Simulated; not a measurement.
# AlGaNH (triplet): wB97M-V, B2PLYP over a scan of the distance Al1–Ga2, cc-pVDZ

How well do these functionals follow the top wave-function level for AlGaNH (triplet) over a scan of the distance Al1–Ga2?

Computed with an electronic-structure code, Gaussian basis. Level: cc-pVDZ, all electrons in the functionals, frozen cores in the correlation of double hybrids and RPA.

To be run: wB97M-V, B2PLYP, at 2.014 Å; 2.237 Å; 2.500 Å; 2.692 Å; 3.092 Å; 3.441 Å; 3.932 Å; 4.725 Å; 5.433 Å; 6.803 Å; 8.481 Å (not every functional at every point).

29 further runs of the same task are left out: 3 for a mislabelled method, 4 for a known fault of the program, 13 that didn't finish, 9 set aside as unsound or not needed.

**1. The system**

The geometry derives from a PBE0/def2-TZVP stationary point (not a proven minimum). One bond is set to the value named and the two fragments are kept rigid. No spin-orbit coupling is included. The filled d shell of Ga may be among the frozen orbitals whatever the setting's name suggests; the logs give the count.

4 atoms, charge 0, spin multiplicity 3.

Atoms are counted from 1 here; the program's logs count them from 0.

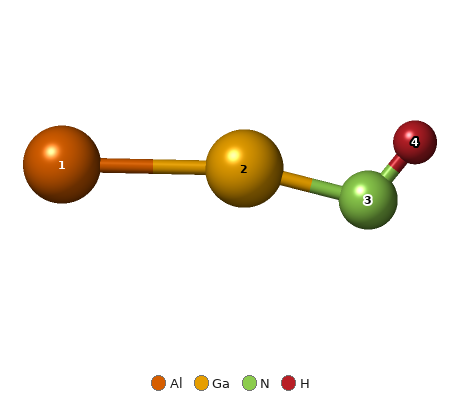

The structure; aluminium orange, gallium amber, nitrogen green, hydrogen red; atoms are numbered from 1 in the order of the file.

No dispersion term is added; wB97M-V holds VV10 nonlocal correlation.

The geometry shown and the zero of energy belong to the point 2.500 Å. The yardstick, UCCSD(T), and other wave-function levels (R restricted, U unrestricted, valence and pair active spaces) come from earlier runs.

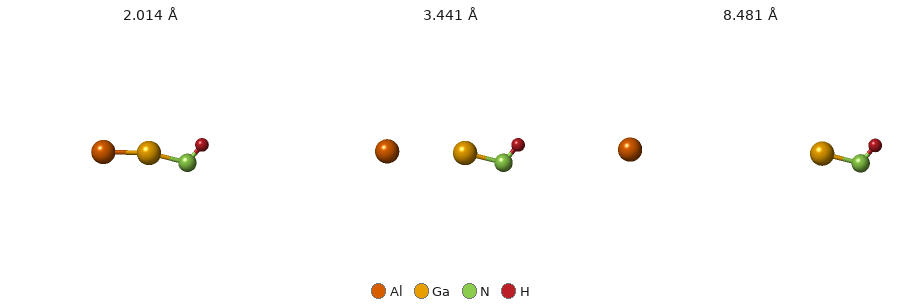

Three points of the scan; sticks are drawn by distance.

**2. wB97M-V, 2.014 Å**

Input file in.yaml:

```yaml
crystal:
  periodic: [false, false, false]
  atoms:
    - {symbol: Al, position_ang: [0.000025, -0.119823, 2.517265]}
    - {symbol: Ga, position_ang: [0.000050, -0.026931, 0.505409]}
    - {symbol: N, position_ang: [0.000016, -0.344269, -1.217044]}
    - {symbol: H, position_ang: [-0.000092, 0.491022, -1.805630]}
basis:
  gaussian: {orbitals: cc-pVDZ}
magnetization: {spin_polarized: true, initial_magnetization: 2}
hamiltonian: {xc: {name: wB97M-V}}
output: {orbitals: {seedname: orbitals}}
```

Command:

```console
$ dft run in.yaml --threads 1 --pin off --events-out ev --progress --plain --max-ram 2393MiB
```

Standard output, cut to the lines that bear on the results:

```text
Functional definition: wB97M-V
  name "wB97M-V"
  cite "Mardirossian & Head-Gordon, J. Chem. Phys. 144, 214110 (2016) doi:10.1063/1.4952647"
  cite "Becke, J. Chem. Phys. 107, 8554 (1997) doi:10.1063/1.475007"
  cite "Vydrov & Van Voorhis, J. Chem. Phys. 133, 244103 (2010) doi:10.1063/1.3521275"
  # Of w^i u^j: cxij and so on, Table III.
[...]
  gx(w, u) = 1 - cx + cx01*u + cx10*w
  gss(w, u) = css00 + css04*u^4 + css10*w + css20*w^2 + css43*w^4*u^3
  gos(w, u) = cos00 + cos10*w + (cos20 + cos21*u)*w^2 + (cos60 + cos61*u)*w^6
[...]
      + integral(e_c_pw_mod_opposite_spin*gos(b97_w_opposite, b97_u_opposite)) + vv10(b, c)
686 factors; integrals over basis functions are off by at most 9.3e-4 eV
195 factors; integrals over basis functions are off by at most 1.4e-5 eV
[...]
mean field -60471.93710602 eV, -2222.3026992953 hartree, gradient 4.8e-6 eV, S^2 2.061936; 6 other end points of the search recorded, 0 dependent functions left out
reference -60471.93714221 eV, -2222.3027006250 hartree; 27, 25 occupied and 37, 39 virtual orbitals, 686 factors
Total energy: -60471.93714221 eV, -2222.3027006250 hartree
```

It took 30 s on 1 thread of Arm Neoverse V2, shared host; peak memory 0.3 GiB.

From the report: ⟨S²⟩ of the determinant 2.062 (pure triplet: 2.00).

**3. wB97M-V, 2.237 Å**

Input file in.yaml:

```yaml
crystal:
  periodic: [false, false, false]
  atoms:
    - {symbol: Al, position_ang: [0.000023, -0.127537, 2.684337]}
    - {symbol: Ga, position_ang: [0.000051, -0.024359, 0.449718]}
    - {symbol: N, position_ang: [0.000017, -0.341697, -1.272735]}
    - {symbol: H, position_ang: [-0.000091, 0.493594, -1.861321]}
basis:
  gaussian: {orbitals: cc-pVDZ}
magnetization: {spin_polarized: true, initial_magnetization: 2}
hamiltonian: {xc: {name: wB97M-V}}
output: {forces: true, orbitals: {seedname: orbitals}}
```

Same command.

Standard output, cut to the lines that bear on the results:

```text
Functional definition: wB97M-V
  name "wB97M-V"
  cite "Mardirossian & Head-Gordon, J. Chem. Phys. 144, 214110 (2016) doi:10.1063/1.4952647"
  cite "Becke, J. Chem. Phys. 107, 8554 (1997) doi:10.1063/1.475007"
  cite "Vydrov & Van Voorhis, J. Chem. Phys. 133, 244103 (2010) doi:10.1063/1.3521275"
  # Of w^i u^j: cxij and so on, Table III.
[...]
  gx(w, u) = 1 - cx + cx01*u + cx10*w
  gss(w, u) = css00 + css04*u^4 + css10*w + css20*w^2 + css43*w^4*u^3
  gos(w, u) = cos00 + cos10*w + (cos20 + cos21*u)*w^2 + (cos60 + cos61*u)*w^6
[...]
      + integral(e_c_pw_mod_opposite_spin*gos(b97_w_opposite, b97_u_opposite)) + vv10(b, c)
686 factors; integrals over basis functions are off by at most 9.3e-4 eV
195 factors; integrals over basis functions are off by at most 1.4e-5 eV
[...]
mean field -60472.88510771 eV, -2222.3375377145 hartree, gradient 7.5e-7 eV, S^2 2.020535; 6 other end points of the search recorded, 0 dependent functions left out
[...]
reference -60472.88514448 eV, -2222.3375390658 hartree; 27, 25 occupied and 37, 39 virtual orbitals, 686 factors
Total energy: -60472.88514448 eV, -2222.3375390658 hartree
Atom 0 at     0.000023    -0.127537     2.684337 Å, force    -0.000017    -0.092877     2.303095 eV/Å
Atom 1 at     0.000051    -0.024359     0.449718 Å, force    -0.000012     0.010963    -2.861235 eV/Å
Atom 2 at     0.000017    -0.341697    -1.272735 Å, force     0.000062    -0.238101     0.704493 eV/Å
Atom 3 at    -0.000091     0.493594    -1.861321 Å, force    -0.000033     0.320015    -0.146354 eV/Å
Dipole moment:    -0.000017     0.266588     0.767781 e Å
```

Run time: 39 s. Hardware: 1 thread of Arm Neoverse V2, shared host; peak memory 0.3 GiB.

From the report: ⟨S²⟩ of the determinant 2.021 (pure triplet: 2.00).

**4. wB97M-V, 2.500 Å**

Input file in.yaml:

```yaml
crystal:
  periodic: [false, false, false]
  atoms:
    - {symbol: Al, position_ang: [0.000021, -0.136638, 2.881445]}
    - {symbol: Ga, position_ang: [0.000052, -0.021326, 0.384016]}
    - {symbol: N, position_ang: [0.000018, -0.338664, -1.338437]}
    - {symbol: H, position_ang: [-0.000090, 0.496627, -1.927023]}
basis:
  gaussian: {orbitals: cc-pVDZ}
magnetization: {spin_polarized: true, initial_magnetization: 2}
hamiltonian: {xc: {name: wB97M-V}}
output: {forces: true, orbitals: {seedname: orbitals}}
```

The command is unchanged.

Standard output, cut to the lines that bear on the results:

```text
Functional definition: wB97M-V
  name "wB97M-V"
  cite "Mardirossian & Head-Gordon, J. Chem. Phys. 144, 214110 (2016) doi:10.1063/1.4952647"
  cite "Becke, J. Chem. Phys. 107, 8554 (1997) doi:10.1063/1.475007"
  cite "Vydrov & Van Voorhis, J. Chem. Phys. 133, 244103 (2010) doi:10.1063/1.3521275"
  # Of w^i u^j: cxij and so on, Table III.
[...]
  gx(w, u) = 1 - cx + cx01*u + cx10*w
  gss(w, u) = css00 + css04*u^4 + css10*w + css20*w^2 + css43*w^4*u^3
  gos(w, u) = cos00 + cos10*w + (cos20 + cos21*u)*w^2 + (cos60 + cos61*u)*w^6
[...]
      + integral(e_c_pw_mod_opposite_spin*gos(b97_w_opposite, b97_u_opposite)) + vv10(b, c)
686 factors; integrals over basis functions are off by at most 9.3e-4 eV
196 factors; integrals over basis functions are off by at most 1.5e-5 eV
[...]
mean field -60473.16520465 eV, -2222.3478310872 hartree, gradient 3.1e-7 eV, S^2 2.038489; 6 other end points of the search recorded, 0 dependent functions left out
[...]
reference -60473.16524211 eV, -2222.3478324640 hartree; 27, 25 occupied and 37, 39 virtual orbitals, 686 factors
Total energy: -60473.16524211 eV, -2222.3478324640 hartree
Atom 0 at     0.000021    -0.136638     2.881445 Å, force     0.000006    -0.010553     0.217028 eV/Å
Atom 1 at     0.000052    -0.021326     0.384016 Å, force    -0.000015     0.075741    -0.012707 eV/Å
Atom 2 at     0.000018    -0.338664    -1.338437 Å, force     0.000048    -0.417805    -0.011057 eV/Å
Atom 3 at    -0.000090     0.496627    -1.927023 Å, force    -0.000038     0.352617    -0.193263 eV/Å
Dipole moment:    -0.000017     0.230168     0.573027 e Å
```

Run time: 47 s. Hardware: 1 thread of Arm Neoverse V2, shared host; peak memory 0.3 GiB.

From the report: ⟨S²⟩ of the determinant 2.038 (pure triplet: 2.00).

**5. wB97M-V, 2.692 Å**

Input file in.yaml:

```yaml
crystal:
  periodic: [false, false, false]
  atoms:
    - {symbol: Al, position_ang: [0.000019, -0.143276, 3.025224]}
    - {symbol: Ga, position_ang: [0.000052, -0.019113, 0.336089]}
    - {symbol: N, position_ang: [0.000018, -0.336451, -1.386364]}
    - {symbol: H, position_ang: [-0.000090, 0.498840, -1.974950]}
basis:
  gaussian: {orbitals: cc-pVDZ}
magnetization: {spin_polarized: true, initial_magnetization: 2}
hamiltonian: {xc: {name: wB97M-V}}
output: {orbitals: {seedname: orbitals}}
```

Launched as before.

Standard output, cut to the lines that bear on the results:

```text
Functional definition: wB97M-V
  name "wB97M-V"
  cite "Mardirossian & Head-Gordon, J. Chem. Phys. 144, 214110 (2016) doi:10.1063/1.4952647"
  cite "Becke, J. Chem. Phys. 107, 8554 (1997) doi:10.1063/1.475007"
  cite "Vydrov & Van Voorhis, J. Chem. Phys. 133, 244103 (2010) doi:10.1063/1.3521275"
  # Of w^i u^j: cxij and so on, Table III.
[...]
  gx(w, u) = 1 - cx + cx01*u + cx10*w
  gss(w, u) = css00 + css04*u^4 + css10*w + css20*w^2 + css43*w^4*u^3
  gos(w, u) = cos00 + cos10*w + (cos20 + cos21*u)*w^2 + (cos60 + cos61*u)*w^6
[...]
      + integral(e_c_pw_mod_opposite_spin*gos(b97_w_opposite, b97_u_opposite)) + vv10(b, c)
686 factors; integrals over basis functions are off by at most 9.3e-4 eV
197 factors; integrals over basis functions are off by at most 1.6e-5 eV
[...]
mean field -60473.14872133 eV, -2222.3472253366 hartree, gradient 8.3e-6 eV, S^2 2.039361; 6 other end points of the search recorded, 0 dependent functions left out
reference -60473.14875935 eV, -2222.3472267338 hartree; 27, 25 occupied and 37, 39 virtual orbitals, 686 factors
Total energy: -60473.14875935 eV, -2222.3472267338 hartree
```

It took 34 s on 1 thread of Arm Neoverse V2, shared host; peak memory 0.3 GiB.

From the report: ⟨S²⟩ of the determinant 2.039 (pure triplet: 2.00).

From 2.500 Å: +0.016 eV.

**6. wB97M-V, 3.092 Å**

Input file in.yaml:

```yaml
crystal:
  periodic: [false, false, false]
  atoms:
    - {symbol: Al, position_ang: [0.000015, -0.157113, 3.324905]}
    - {symbol: Ga, position_ang: [0.000054, -0.014501, 0.236196]}
    - {symbol: N, position_ang: [0.000020, -0.331839, -1.486257]}
    - {symbol: H, position_ang: [-0.000088, 0.503452, -2.074843]}
basis:
  gaussian: {orbitals: cc-pVDZ}
magnetization: {spin_polarized: true, initial_magnetization: 2}
hamiltonian: {xc: {name: wB97M-V}}
output: {forces: true, orbitals: {seedname: orbitals}}
```

The command is unchanged.

Standard output, cut to the lines that bear on the results:

```text
Functional definition: wB97M-V
  name "wB97M-V"
  cite "Mardirossian & Head-Gordon, J. Chem. Phys. 144, 214110 (2016) doi:10.1063/1.4952647"
  cite "Becke, J. Chem. Phys. 107, 8554 (1997) doi:10.1063/1.475007"
  cite "Vydrov & Van Voorhis, J. Chem. Phys. 133, 244103 (2010) doi:10.1063/1.3521275"
  # Of w^i u^j: cxij and so on, Table III.
[...]
  gx(w, u) = 1 - cx + cx01*u + cx10*w
  gss(w, u) = css00 + css04*u^4 + css10*w + css20*w^2 + css43*w^4*u^3
  gos(w, u) = cos00 + cos10*w + (cos20 + cos21*u)*w^2 + (cos60 + cos61*u)*w^6
[...]
      + integral(e_c_pw_mod_opposite_spin*gos(b97_w_opposite, b97_u_opposite)) + vv10(b, c)
686 factors; integrals over basis functions are off by at most 9.2e-4 eV
197 factors; integrals over basis functions are off by at most 1.8e-5 eV
[...]
mean field -60472.95986217 eV, -2222.3402848904 hartree, gradient 1.8e-7 eV, S^2 2.031860; 6 other end points of the search recorded, 0 dependent functions left out
[...]
reference -60472.95990134 eV, -2222.3402863297 hartree; 27, 25 occupied and 37, 39 virtual orbitals, 686 factors
Total energy: -60472.95990134 eV, -2222.3402863297 hartree
Atom 0 at     0.000015    -0.157113     3.324905 Å, force     0.000009     0.032159    -0.507899 eV/Å
Atom 1 at     0.000054    -0.014501     0.236196 Å, force     0.000017     0.115488     1.732195 eV/Å
Atom 2 at     0.000020    -0.331839    -1.486257 Å, force     0.000020    -0.472732    -0.866766 eV/Å
Atom 3 at    -0.000088     0.503452    -2.074843 Å, force    -0.000046     0.325085    -0.357530 eV/Å
Dipole moment:    -0.000014     0.191769     0.305755 e Å
```

Wall time 52 s (1 thread of Arm Neoverse V2, shared host); peak memory 0.32 GiB.

From the report: ⟨S²⟩ of the determinant 2.032 (pure triplet: 2.00).

From 2.500 Å: +0.205 eV.

**7. wB97M-V, 3.441 Å**

Input file in.yaml:

```yaml
crystal:
  periodic: [false, false, false]
  atoms:
    - {symbol: Al, position_ang: [0.000012, -0.169186, 3.586376]}
    - {symbol: Ga, position_ang: [0.000055, -0.010476, 0.149039]}
    - {symbol: N, position_ang: [0.000021, -0.327814, -1.573414]}
    - {symbol: H, position_ang: [-0.000087, 0.507477, -2.162000]}
basis:
  gaussian: {orbitals: cc-pVDZ}
magnetization: {spin_polarized: true, initial_magnetization: 2}
hamiltonian: {xc: {name: wB97M-V}}
output: {orbitals: {seedname: orbitals}}
```

Same command.

Standard output, cut to the lines that bear on the results:

```text
Functional definition: wB97M-V
  name "wB97M-V"
  cite "Mardirossian & Head-Gordon, J. Chem. Phys. 144, 214110 (2016) doi:10.1063/1.4952647"
  cite "Becke, J. Chem. Phys. 107, 8554 (1997) doi:10.1063/1.475007"
  cite "Vydrov & Van Voorhis, J. Chem. Phys. 133, 244103 (2010) doi:10.1063/1.3521275"
  # Of w^i u^j: cxij and so on, Table III.
[...]
  gx(w, u) = 1 - cx + cx01*u + cx10*w
  gss(w, u) = css00 + css04*u^4 + css10*w + css20*w^2 + css43*w^4*u^3
  gos(w, u) = cos00 + cos10*w + (cos20 + cos21*u)*w^2 + (cos60 + cos61*u)*w^6
[...]
      + integral(e_c_pw_mod_opposite_spin*gos(b97_w_opposite, b97_u_opposite)) + vv10(b, c)
686 factors; integrals over basis functions are off by at most 9.2e-4 eV
198 factors; integrals over basis functions are off by at most 1.5e-5 eV
[...]
mean field -60472.80483581 eV, -2222.3345877768 hartree, gradient 5.2e-6 eV, S^2 2.027606; 6 other end points of the search recorded, 0 dependent functions left out
reference -60472.80487606 eV, -2222.3345892560 hartree; 27, 25 occupied and 37, 39 virtual orbitals, 686 factors
Total energy: -60472.80487606 eV, -2222.3345892560 hartree
```

Run time: 52 s. Hardware: 1 thread of Arm Neoverse V2, shared host; peak memory 0.32 GiB.

From the report: ⟨S²⟩ of the determinant 2.028 (pure triplet: 2.00).

From 2.500 Å: +0.360 eV.

**8. wB97M-V, 3.932 Å**

Input file in.yaml:

```yaml
crystal:
  periodic: [false, false, false]
  atoms:
    - {symbol: Al, position_ang: [0.000007, -0.186171, 3.954235]}
    - {symbol: Ga, position_ang: [0.000056, -0.004815, 0.026419]}
    - {symbol: N, position_ang: [0.000022, -0.322153, -1.696034]}
    - {symbol: H, position_ang: [-0.000086, 0.513138, -2.284620]}
basis:
  gaussian: {orbitals: cc-pVDZ}
magnetization: {spin_polarized: true, initial_magnetization: 2}
hamiltonian: {xc: {name: wB97M-V}}
output: {orbitals: {seedname: orbitals}}
```

Launched as before.

Standard output, cut to the lines that bear on the results:

```text
Functional definition: wB97M-V
  name "wB97M-V"
  cite "Mardirossian & Head-Gordon, J. Chem. Phys. 144, 214110 (2016) doi:10.1063/1.4952647"
  cite "Becke, J. Chem. Phys. 107, 8554 (1997) doi:10.1063/1.475007"
  cite "Vydrov & Van Voorhis, J. Chem. Phys. 133, 244103 (2010) doi:10.1063/1.3521275"
  # Of w^i u^j: cxij and so on, Table III.
[...]
  gx(w, u) = 1 - cx + cx01*u + cx10*w
  gss(w, u) = css00 + css04*u^4 + css10*w + css20*w^2 + css43*w^4*u^3
  gos(w, u) = cos00 + cos10*w + (cos20 + cos21*u)*w^2 + (cos60 + cos61*u)*w^6
[...]
      + integral(e_c_pw_mod_opposite_spin*gos(b97_w_opposite, b97_u_opposite)) + vv10(b, c)
687 factors; integrals over basis functions are off by at most 9.2e-4 eV
198 factors; integrals over basis functions are off by at most 1.7e-5 eV
[...]
mean field -60472.67463234 eV, -2222.3298028874 hartree, gradient 5.1e-6 eV, S^2 2.024864; 6 other end points of the search recorded, 0 dependent functions left out
reference -60472.67467407 eV, -2222.3298044211 hartree; 27, 25 occupied and 37, 39 virtual orbitals, 687 factors
Total energy: -60472.67467407 eV, -2222.3298044211 hartree
```

It took 56 s on 1 thread of Arm Neoverse V2, shared host; peak memory 0.32 GiB.

From the report: ⟨S²⟩ of the determinant 2.025 (pure triplet: 2.00).

From 2.500 Å: +0.491 eV.

**9. wB97M-V, 4.725 Å**

Input file in.yaml:

```yaml
crystal:
  periodic: [false, false, false]
  atoms:
    - {symbol: Al, position_ang: [0.000000, -0.213603, 4.548352]}
    - {symbol: Ga, position_ang: [0.000059, 0.004329, -0.171620]}
    - {symbol: N, position_ang: [0.000025, -0.313009, -1.894073]}
    - {symbol: H, position_ang: [-0.000083, 0.522282, -2.482659]}
basis:
  gaussian: {orbitals: cc-pVDZ}
magnetization: {spin_polarized: true, initial_magnetization: 2}
hamiltonian: {xc: {name: wB97M-V}}
output: {forces: true, orbitals: {seedname: orbitals}}
```

Same command.

Standard output, cut to the lines that bear on the results:

```text
Functional definition: wB97M-V
  name "wB97M-V"
  cite "Mardirossian & Head-Gordon, J. Chem. Phys. 144, 214110 (2016) doi:10.1063/1.4952647"
  cite "Becke, J. Chem. Phys. 107, 8554 (1997) doi:10.1063/1.475007"
  cite "Vydrov & Van Voorhis, J. Chem. Phys. 133, 244103 (2010) doi:10.1063/1.3521275"
  # Of w^i u^j: cxij and so on, Table III.
[...]
  gx(w, u) = 1 - cx + cx01*u + cx10*w
  gss(w, u) = css00 + css04*u^4 + css10*w + css20*w^2 + css43*w^4*u^3
  gos(w, u) = cos00 + cos10*w + (cos20 + cos21*u)*w^2 + (cos60 + cos61*u)*w^6
[...]
      + integral(e_c_pw_mod_opposite_spin*gos(b97_w_opposite, b97_u_opposite)) + vv10(b, c)
687 factors; integrals over basis functions are off by at most 9.2e-4 eV
198 factors; integrals over basis functions are off by at most 2.1e-5 eV
[...]
mean field -60472.59336999 eV, -2222.3268165511 hartree, gradient 2.3e-9 eV, S^2 2.023956; 6 other end points of the search recorded, 0 dependent functions left out
[...]
reference -60472.59341396 eV, -2222.3268181669 hartree; 27, 25 occupied and 37, 39 virtual orbitals, 687 factors
Total energy: -60472.59341396 eV, -2222.3268181669 hartree
Atom 0 at     0.000000    -0.213603     4.548352 Å, force     0.000000     0.004563    -0.050788 eV/Å
Atom 1 at     0.000059     0.004329    -0.171620 Å, force     0.000038     0.169643     1.516118 eV/Å
Atom 2 at     0.000025    -0.313009    -1.894073 Å, force     0.000011    -0.499633    -1.051082 eV/Å
Atom 3 at    -0.000083     0.522282    -2.482659 Å, force    -0.000050     0.325427    -0.414248 eV/Å
Dipole moment:    -0.000011     0.187378     0.200053 e Å
```

Wall time 79 s (1 thread of Arm Neoverse V2, shared host); peak memory 0.33 GiB.

From the report: ⟨S²⟩ of the determinant 2.024 (pure triplet: 2.00).

From 2.500 Å: +0.572 eV.

**10. wB97M-V, 5.433 Å**

Input file in.yaml:

```yaml
crystal:
  periodic: [false, false, false]
  atoms:
    - {symbol: Al, position_ang: [-0.000007, -0.238094, 5.078786]}
    - {symbol: Ga, position_ang: [0.000061, 0.012493, -0.348431]}
    - {symbol: N, position_ang: [0.000027, -0.304845, -2.070884]}
    - {symbol: H, position_ang: [-0.000081, 0.530446, -2.659470]}
basis:
  gaussian: {orbitals: cc-pVDZ}
magnetization: {spin_polarized: true, initial_magnetization: 2}
hamiltonian: {xc: {name: wB97M-V}}
output: {orbitals: {seedname: orbitals}}
```

The command is unchanged.

Standard output, cut to the lines that bear on the results:

```text
Functional definition: wB97M-V
  name "wB97M-V"
  cite "Mardirossian & Head-Gordon, J. Chem. Phys. 144, 214110 (2016) doi:10.1063/1.4952647"
  cite "Becke, J. Chem. Phys. 107, 8554 (1997) doi:10.1063/1.475007"
  cite "Vydrov & Van Voorhis, J. Chem. Phys. 133, 244103 (2010) doi:10.1063/1.3521275"
  # Of w^i u^j: cxij and so on, Table III.
[...]
  gx(w, u) = 1 - cx + cx01*u + cx10*w
  gss(w, u) = css00 + css04*u^4 + css10*w + css20*w^2 + css43*w^4*u^3
  gos(w, u) = cos00 + cos10*w + (cos20 + cos21*u)*w^2 + (cos60 + cos61*u)*w^6
[...]
      + integral(e_c_pw_mod_opposite_spin*gos(b97_w_opposite, b97_u_opposite)) + vv10(b, c)
687 factors; integrals over basis functions are off by at most 9.2e-4 eV
198 factors; integrals over basis functions are off by at most 2.3e-5 eV
[...]
mean field -60472.57196212 eV, -2222.3260298266 hartree, gradient 5.4e-6 eV, S^2 2.023810; 6 other end points of the search recorded, 0 dependent functions left out
reference -60472.57200798 eV, -2222.3260315116 hartree; 27, 25 occupied and 37, 39 virtual orbitals, 687 factors
Total energy: -60472.57200798 eV, -2222.3260315116 hartree
```

Run time: 58 s. Hardware: 1 thread of Arm Neoverse V2, shared host; peak memory 0.32 GiB.

From the report: ⟨S²⟩ of the determinant 2.024 (pure triplet: 2.00).

From 2.500 Å: +0.593 eV.

**11. wB97M-V, 6.803 Å**

Input file in.yaml:

```yaml
crystal:
  periodic: [false, false, false]
  atoms:
    - {symbol: Al, position_ang: [-0.000019, -0.285486, 6.105193]}
    - {symbol: Ga, position_ang: [0.000065, 0.028290, -0.690567]}
    - {symbol: N, position_ang: [0.000031, -0.289048, -2.413020]}
    - {symbol: H, position_ang: [-0.000077, 0.546243, -3.001606]}
basis:
  gaussian: {orbitals: cc-pVDZ}
magnetization: {spin_polarized: true, initial_magnetization: 2}
hamiltonian: {xc: {name: wB97M-V}}
output: {orbitals: {seedname: orbitals}}
```

The command is unchanged.

Standard output, cut to the lines that bear on the results:

```text
Functional definition: wB97M-V
  name "wB97M-V"
  cite "Mardirossian & Head-Gordon, J. Chem. Phys. 144, 214110 (2016) doi:10.1063/1.4952647"
  cite "Becke, J. Chem. Phys. 107, 8554 (1997) doi:10.1063/1.475007"
  cite "Vydrov & Van Voorhis, J. Chem. Phys. 133, 244103 (2010) doi:10.1063/1.3521275"
  # Of w^i u^j: cxij and so on, Table III.
[...]
  gx(w, u) = 1 - cx + cx01*u + cx10*w
  gss(w, u) = css00 + css04*u^4 + css10*w + css20*w^2 + css43*w^4*u^3
  gos(w, u) = cos00 + cos10*w + (cos20 + cos21*u)*w^2 + (cos60 + cos61*u)*w^6
[...]
      + integral(e_c_pw_mod_opposite_spin*gos(b97_w_opposite, b97_u_opposite)) + vv10(b, c)
687 factors; integrals over basis functions are off by at most 9.2e-4 eV
198 factors; integrals over basis functions are off by at most 2.4e-5 eV
[...]
mean field -60472.56631198 eV, -2222.3258221876 hartree, gradient 3.0e-6 eV, S^2 2.023959; 6 other end points of the search recorded, 0 dependent functions left out
reference -60472.56636115 eV, -2222.3258239946 hartree; 27, 25 occupied and 37, 39 virtual orbitals, 687 factors
Total energy: -60472.56636115 eV, -2222.3258239946 hartree
```

Run time: 76 s. Hardware: 1 thread of Arm Neoverse V2, shared host; peak memory 0.32 GiB.

From the report: ⟨S²⟩ of the determinant 2.024 (pure triplet: 2.00).

From 2.500 Å: +0.599 eV.

(Continued in part 2 of 2.)
